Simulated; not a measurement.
## Run report: CH3Cl2InS, molecular dynamics (part 1 of 2)

The run: molecular dynamics of CH3Cl2InS, SMILES C[S][In]([Cl])[Cl]. Method and program: RKS PBE/def2-SVP.

The geometry comes from this level: PBE0-D4/def2-TZVP. Figures and captions count atoms from 1; the log counts them from 0 in places.

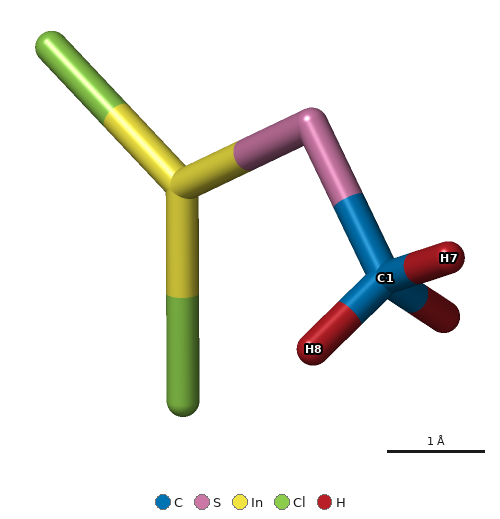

*The input geometry (stick view, seen at a tilt; atoms are numbered from 1 in the order of the input). Sticks mark near contacts.*

Bond lengths as drawn: Cl–In 2.30 to 2.32 Å, C–H 1.09 Å, C–S 1.82 Å and In–S 2.35 Å.

Results in brief

```json
{"quantity": "outcome", "value": "finished"}
{"quantity": "mean temperature over the second half", "value": "206 K"}
{"quantity": "trajectory", "value": "20 steps, 20 fs"}
{"quantity": "ensemble", "value": "nvt_langevin"}
{"quantity": "temperature in the input", "value": "300 K"}
{"quantity": "time step", "value": "1 fs"}
{"quantity": "potential energy (last step)", "value": "−42115.4013 eV"}
{"quantity": "SCF solution under orbital rotations (last step)", "value": "stable"}
{"quantity": "largest force (length of the vector) (last step)", "value": "1.530 eV/Å"}
{"quantity": "dipole moment (last step)", "value": "3.05 D"}
{"quantity": "hardware", "value": "4 threads of Arm Neoverse V2, 23 GiB of memory available, shared host"}
{"quantity": "wall time", "value": "25 s (CPU time 92 s)"}
{"quantity": "peak memory", "value": "0.17 GiB"}
```

Remarks

So short a trajectory is not equilibrated. The logged temperature at the start can lie below the typed one, since it is counted over all degrees of freedom. The temperature stays far from the 300 K of the thermostat over the second half: the run isn't equilibrated.

The input
```yaml
crystal:
  periodic: [false, false, false]
  atoms:
    - {symbol: C, position_ang: [-0.664364, -0.693927, 1.171633]}
    - {symbol: S, position_ang: [0.637874, 0.579796, 1.139339]}
    - {symbol: In, position_ang: [0.880493, 0.905871, -1.173674]}
    - {symbol: Cl, position_ang: [-0.440057, -0.331937, -2.622719]}
    - {symbol: Cl, position_ang: [2.357542, 2.387196, -2.140833]}
    - {symbol: H, position_ang: [-0.345335, -1.606271, 0.671822]}
    - {symbol: H, position_ang: [-0.836504, -0.908620, 2.226516]}
    - {symbol: H, position_ang: [-1.589660, -0.332108, 0.727916]}
basis:
  gaussian: {orbitals: def2-SVP}
hamiltonian: {xc: {name: PBE}}
md: {timestep: 1 fs, n_steps: 20, ensemble: nvt_langevin, temperature: 300, initial_velocities: maxwell_boltzmann, friction: 0.01, seed: 828}
```

Launch command:
```bash
dft run in.yaml --threads 4 --pin off --events-out ev --progress --plain --max-ram 10444MiB
```

Output
```
Functional definition: PBE
  name "PBE"
  cite "Perdew, Burke & Ernzerhof, Phys. Rev. Lett. 77, 3865 (1996) doi:10.1103/PhysRevLett.77.3865"
  parent pbe
  parameter kappa = 0.804
  parameter beta = 0.06672455060314922
  exchange = pbe_x(kappa = kappa, mu = beta*pi^2/3)
  correlation = pbe_c(beta = beta)
1243 factors; their error is unknown
mean field evaluation 1: about -42109.0964 eV, gradient 5.0e1 eV
mean field evaluation 2: about -42095.5674 eV, gradient 8.1e1 eV
mean field evaluation 4: about -42115.3676 eV, gradient 6.1e0 eV
mean field evaluation 8: about -42115.4855 eV, gradient 1.4e-1 eV
mean field evaluation 16: about -42115.4288 eV, gradient 3.4e-4 eV
mean field -42115.42877970 eV, -1547.7134607912 hartree, gradient 3.7e-5 eV, S^2 0.000000; 0 other end points of the search recorded, 0 dependent functions left out
the calculation of the forces begins
reference -42115.42882578 eV, -1547.7134624845 hartree; 40, 40 occupied and 69, 69 virtual orbitals, 1243 factors
md step     0: t =     0.00 fs  T =   262.5 K  F+E_penalty+E_count = -42115.42877970 eV  E_kin = 0.271446 eV  (27 SCF iters)
these checks for a lower state are left out or cut short: starts, cluster_reference, orbital_swaps, neighbouring_geometries, increment
1243 factors; their error is unknown
mean field -42115.43445940 eV, -1547.7136695161 hartree, gradient 8.3e-6 eV, S^2 0.000000; 0 other end points of the search recorded, 0 dependent functions left out
[... from here on the field's lines of each further geometry are left out, up to the last ...]
md step     1: t =     1.00 fs  T =   261.5 K  F+E_penalty+E_count = -42115.43445940 eV  E_kin = 0.270461 eV  (29 SCF iters)
md step     2: t =     2.00 fs  T =   237.4 K  F+E_penalty+E_count = -42115.43387421 eV  E_kin = 0.245458 eV  (28 SCF iters)
md step     3: t =     3.00 fs  T =   212.4 K  F+E_penalty+E_count = -42115.42597330 eV  E_kin = 0.219622 eV  (28 SCF iters)
md step     4: t =     4.00 fs  T =   189.8 K  F+E_penalty+E_count = -42115.41243452 eV  E_kin = 0.196307 eV  (29 SCF iters)
md step     5: t =     5.00 fs  T =   176.3 K  F+E_penalty+E_count = -42115.39885874 eV  E_kin = 0.182311 eV  (29 SCF iters)
md step     6: t =     6.00 fs  T =   182.0 K  F+E_penalty+E_count = -42115.38823395 eV  E_kin = 0.188233 eV  (29 SCF iters)
md step     7: t =     7.00 fs  T =   164.4 K  F+E_penalty+E_count = -42115.38718058 eV  E_kin = 0.169972 eV  (29 SCF iters)
md step     8: t =     8.00 fs  T =   178.0 K  F+E_penalty+E_count = -42115.39769445 eV  E_kin = 0.184030 eV  (29 SCF iters)
md step     9: t =     9.00 fs  T =   200.4 K  F+E_penalty+E_count = -42115.41646202 eV  E_kin = 0.207220 eV  (29 SCF iters)
md step    10: t =    10.00 fs  T =   206.3 K  F+E_penalty+E_count = -42115.43452528 eV  E_kin = 0.213322 eV  (29 SCF iters)
md step    11: t =    11.00 fs  T =   233.7 K  F+E_penalty+E_count = -42115.44479276 eV  E_kin = 0.241649 eV  (29 SCF iters)
md step    12: t =    12.00 fs  T =   231.1 K  F+E_penalty+E_count = -42115.44649173 eV  E_kin = 0.239026 eV  (28 SCF iters)
md step    13: t =    13.00 fs  T =   213.7 K  F+E_penalty+E_count = -42115.44379522 eV  E_kin = 0.220990 eV  (28 SCF iters)
md step    14: t =    14.00 fs  T =   199.9 K  F+E_penalty+E_count = -42115.44178923 eV  E_kin = 0.206699 eV  (27 SCF iters)
md step    15: t =    15.00 fs  T =   207.5 K  F+E_penalty+E_count = -42115.43605656 eV  E_kin = 0.214621 eV  (29 SCF iters)
md step    16: t =    16.00 fs  T =   201.2 K  F+E_penalty+E_count = -42115.41999561 eV  E_kin = 0.208063 eV  (29 SCF iters)
md step    17: t =    17.00 fs  T =   186.3 K  F+E_penalty+E_count = -42115.39694418 eV  E_kin = 0.192650 eV  (29 SCF iters)
md step    18: t =    18.00 fs  T =   172.4 K  F+E_penalty+E_count = -42115.38183978 eV  E_kin = 0.178315 eV  (28 SCF iters)
md step    19: t =    19.00 fs  T =   195.6 K  F+E_penalty+E_count = -42115.38586288 eV  E_kin = 0.202241 eV  (29 SCF iters)
the calculation of the forces begins
reference -42115.40131517 eV, -1547.7124514880 hartree; 40, 40 occupied and 69, 69 virtual orbitals, 1243 factors
1243 factors; their error is unknown
mean field evaluation 192: about -42115.4013 eV, gradient 1.9e-2 eV
mean field -42115.40126867 eV, -1547.7124497793 hartree, gradient 1.0e-5 eV, S^2 0.000000; 1 other end points of the search recorded, 0 dependent functions left out
the calculation of the forces begins
reference -42115.40131517 eV, -1547.7124514880 hartree; 40, 40 occupied and 69, 69 virtual orbitals, 1243 factors
md step    20: t =    20.00 fs  T =   223.0 K  F+E_penalty+E_count = -42115.40126867 eV  E_kin = 0.230606 eV  (28 SCF iters)
```

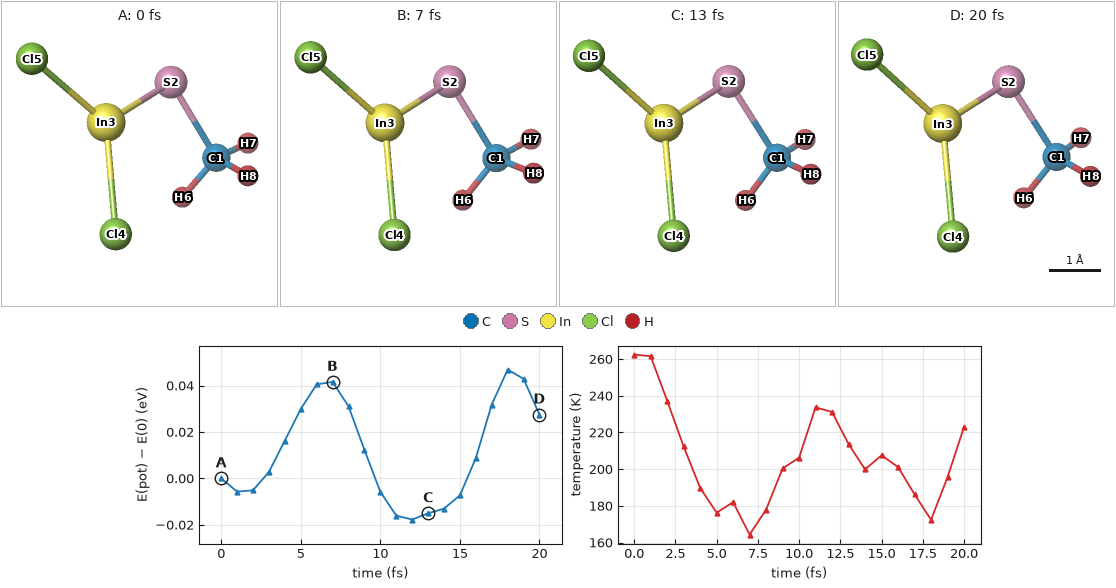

*Frames of the molecular dynamics (ball-and-stick, seen at a tilt) above the curves, on which the letters mark them.*

The trajectory kept here has 21 frames over 20 fs. The temperature starts at 262 K, ranges from 164 to 262 K and averages 206 K over the second half. The potential energy ends 0.028 eV above its first value. After an unweighted best fit of the last frame on the first, the root-mean-square displacement is 0.09 Å.

```
Total energy: -42115.40131517 eV, -1547.7124514880 hartree
Atom 0 at    -0.614001    -0.765583     1.246663 Å, force     1.028238    -0.771494     0.830394 eV/Å
Atom 1 at     0.694329     0.546092     1.150333 Å, force    -0.212366    -0.174727     0.294633 eV/Å
Atom 2 at     0.885755     0.889254    -1.182240 Å, force     0.432624     0.528590    -0.551131 eV/Å
Atom 3 at    -0.475416    -0.344999    -2.652119 Å, force    -0.082727    -0.084797    -0.121793 eV/Å
Atom 4 at     2.374456     2.512756    -2.142463 Å, force    -0.335545    -0.381735     0.206082 eV/Å
Atom 5 at    -0.302157    -1.722517     0.763933 Å, force    -0.034801     0.384738    -0.221585 eV/Å
Atom 6 at    -0.563111    -1.028834     2.349437 Å, force    -0.639172     0.400234    -0.693555 eV/Å
Atom 7 at    -1.595604    -0.448620     0.862992 Å, force    -0.156251     0.099192     0.256955 eV/Å
Dipole moment:    -0.256359    -0.339912     0.471829 e Å
```

Trajectory as extended XYZ (Å, eV, eV/Å), 21 frames, from step=0 to step=20
```
8
Properties=species:S:1:pos:R:3:forces:R:3 step=0 time_fs=0.0 energy=-42115.42878 temperature=262.5
C    -0.6644   -0.6939    1.1716    0.1595   0.1573  -0.0374
S     0.6379    0.5798    1.1393    0.2470   0.2163   0.6466
In    0.8805    0.9059   -1.1737    0.0109   0.0086   0.0524
Cl   -0.4401   -0.3319   -2.6227   -0.3994  -0.3746  -0.4311
Cl    2.3575    2.3872   -2.1408    0.4768   0.4778  -0.2961
H    -0.3453   -1.6063    0.6718    0.1382  -0.5253  -0.2595
H    -0.8365   -0.9086    2.2265   -0.0999  -0.1215   0.5538
H    -1.5897   -0.3321    0.7279   -0.5330   0.1613  -0.2287
8
Properties=species:S:1:pos:R:3:forces:R:3 step=1 time_fs=1.0 energy=-42115.43446 temperature=261.5
C    -0.6608   -0.7014    1.1777    0.2120   0.0466  -0.2672
S     0.6418    0.5802    1.1386    0.1657   0.1328   0.6541
In    0.8797    0.9050   -1.1741    0.0341   0.0432   0.0077
Cl   -0.4406   -0.3330   -2.6243   -0.3886  -0.3687  -0.4252
Cl    2.3567    2.3935   -2.1401    0.4353   0.4366  -0.2700
H    -0.3437   -1.6189    0.6609   -0.0149  -0.1921  -0.0136
H    -0.8372   -0.8984    2.2329    0.0048  -0.2466   0.6418
H    -1.5988   -0.3338    0.7621   -0.4484   0.1483  -0.3277
8
Properties=species:S:1:pos:R:3:forces:R:3 step=2 time_fs=2.0 energy=-42115.43387 temperature=237.4
C    -0.6575   -0.7093    1.1831    0.1178  -0.0217  -0.3702
S     0.6458    0.5803    1.1376    0.0840   0.0422   0.6653
In    0.8792    0.9039   -1.1744    0.0579   0.0780  -0.0472
Cl   -0.4415   -0.3338   -2.6261   -0.3748  -0.3597  -0.4153
Cl    2.3562    2.3996   -2.1397    0.3918   0.3930  -0.2426
H    -0.3435   -1.6325    0.6493   -0.1475   0.1186   0.2250
H    -0.8363   -0.8902    2.2441    0.1176  -0.3305   0.5396
H    -1.6099   -0.3342    0.7917   -0.2467   0.0801  -0.3546
8
Properties=species:S:1:pos:R:3:forces:R:3 step=3 time_fs=3.0 energy=-42115.42597 temperature=212.4
C    -0.6547   -0.7167    1.1879   -0.0992  -0.0110  -0.3450
S     0.6501    0.5800    1.1364    0.0031  -0.0481   0.6862
In    0.8789    0.9028   -1.1745    0.0742   0.1049  -0.1115
Cl   -0.4429   -0.3347   -2.6282   -0.3555  -0.3447  -0.3982
Cl    2.3558    2.4054   -2.1394    0.3514   0.3521  -0.2174
H    -0.3446   -1.6436    0.6385   -0.2449   0.3503   0.4193
H    -0.8364   -0.8847    2.2580    0.2361  -0.3790   0.3034
H    -1.6223   -0.3331    0.8165    0.0346  -0.0245  -0.3367
8
Properties=species:S:1:pos:R:3:forces:R:3 step=4 time_fs=4.0 energy=-42115.41243 temperature=189.8
C    -0.6519   -0.7238    1.1928   -0.3433   0.0951  -0.1631
S     0.6545    0.5796    1.1356   -0.0661  -0.1302   0.7033
In    0.8789    0.9016   -1.1746    0.0836   0.1236  -0.1663
Cl   -0.4446   -0.3356   -2.6302   -0.3350  -0.3281  -0.3788
Cl    2.3552    2.4108   -2.1388    0.3172   0.3172  -0.1965
H    -0.3467   -1.6502    0.6304   -0.2900   0.4515   0.5409
H    -0.8369   -0.8803    2.2748    0.3508  -0.4057  -0.0263
H    -1.6320   -0.3314    0.8368    0.2828  -0.1234  -0.3133
8
Properties=species:S:1:pos:R:3:forces:R:3 step=5 time_fs=5.0 energy=-42115.39886 temperature=176.3
C    -0.6494   -0.7305    1.1974   -0.5775   0.3018   0.2533
S     0.6587    0.5790    1.1353   -0.1268  -0.2062   0.7115
In    0.8790    0.9006   -1.1749    0.0923   0.1394  -0.2093
Cl   -0.4466   -0.3364   -2.6319   -0.3163  -0.3124  -0.3605
Cl    2.3548    2.4160   -2.1383    0.2852   0.2845  -0.1771
H    -0.3510   -1.6522    0.6287   -0.2641   0.3824   0.5421
H    -0.8361   -0.8789    2.2954    0.4576  -0.3977  -0.4631
H    -1.6382   -0.3310    0.8544    0.4496  -0.1917  -0.2970
```
